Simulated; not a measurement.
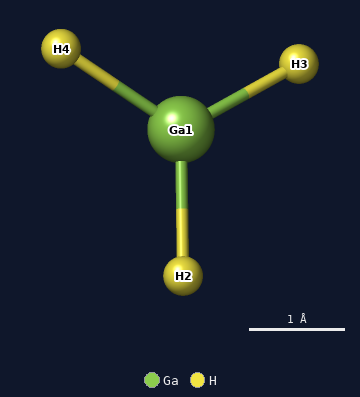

The input geometry (ball-and-stick view, seen at a tilt; atoms are numbered from 1 in the order of the input). Sticks mark near contacts. Bond lengths as drawn: Ga–H 1.57 Å.

GaH3: single-point calculation

System: GaH3.
Method: RKS CAM-B3LYP-D4/def2-TZVPP.

The geometry comes from this level: PBE0-D4/def2-TZVP.

### Output
```
Functional definition: CAM-B3LYP
  name "CAM-B3LYP"
  cite "Yanai, Tew & Handy, Chem. Phys. Lett. 393, 51 (2004) doi:10.1016/j.cplett.2004.06.011"
  cite "Iikura, Tsuneda, Yanai & Hirao, J. Chem. Phys. 115, 3540 (2001) doi:10.1063/1.1383587"
  cite "Becke, Phys. Rev. A 38, 3098 (1988) doi:10.1103/PhysRevA.38.3098"
  cite "Lee, Yang & Parr, Phys. Rev. B 37, 785 (1988) doi:10.1103/PhysRevB.37.785"
  cite "Vosko, Wilk & Nusair, Can. J. Phys. 58, 1200 (1980) doi:10.1139/p80-159"
  parameter alpha = 0.19
  parameter beta = 0.46
  parameter omega = 0.33/bohr
  parameter ac = 0.81
  # Exact exchange under (alpha + beta erf(omega r))/r, Becke's under what is left of 1/r.
  exchange = (1 - alpha - beta)*b88_x + beta*b88_x_sr(omega) + alpha*exact_x + beta*exact_x_lr(omega)
  correlation = (1 - ac)*vwn5_c + ac*lyp_c
580 factors; their error is unknown
150 factors; integrals over basis functions are off by at most 9.6e-6 eV
mean field evaluation 1: about -52428.5717 eV, gradient 2.3e1 eV
mean field evaluation 2: about -52428.6054 eV, gradient 2.7e1 eV
mean field evaluation 4: about -52429.0773 eV, gradient 2.7e-1 eV
mean field evaluation 8: about -52429.2161 eV, gradient 5.8e-4 eV
mean field -52429.21605297 eV, -1926.7381521475 hartree, gradient 2.5e-5 eV, S^2 0.000000; 0 other end points of the search recorded, 0 dependent functions left out
reference -52429.21615993 eV, -1926.7381560784 hartree; 17, 17 occupied and 73, 73 virtual orbitals, 580 factors
Total energy: -52429.24457218 eV, -1926.7392002094 hartree
```

This output came from the following input.

### Input file
```yaml
crystal:
  periodic: [false, false, false]
  atoms:
    - {symbol: Ga, position_ang: [-1.440522, 0.072549, -0.802446]}
    - {symbol: H, position_ang: [-0.984367, -1.160375, 0.052882]}
    - {symbol: H, position_ang: [-1.019445, 0.180189, -2.309391]}
    - {symbol: H, position_ang: [-2.317311, 1.197725, -0.150507]}
basis:
  gaussian: {orbitals: def2-TZVPP}
hamiltonian: {xc: {name: CAM-B3LYP}, dispersion: d4}
```

Launch command:
```bash
dft run in.yaml --threads 4 --pin off --events-out ev --progress --plain --max-ram 9574MiB
```

### Key numbers

```tsv
quantity	value
outcome	converged
total energy	−52429.2446 eV
mean-field energy	−52429.2162 eV
dispersion energy	−0.0284 eV
SCF solution under orbital rotations	stable
hardware	4 threads of Arm Neoverse V2, 23 GiB of memory available, shared host
peak memory	0.44 GiB
```

The CAM-B3LYP-D4/def2-TZVPP run behind this (4 atoms in its input) took 0.4 s of wall time on 4 threads of Arm Neoverse V2. The machine was shared, and the program was a development build.
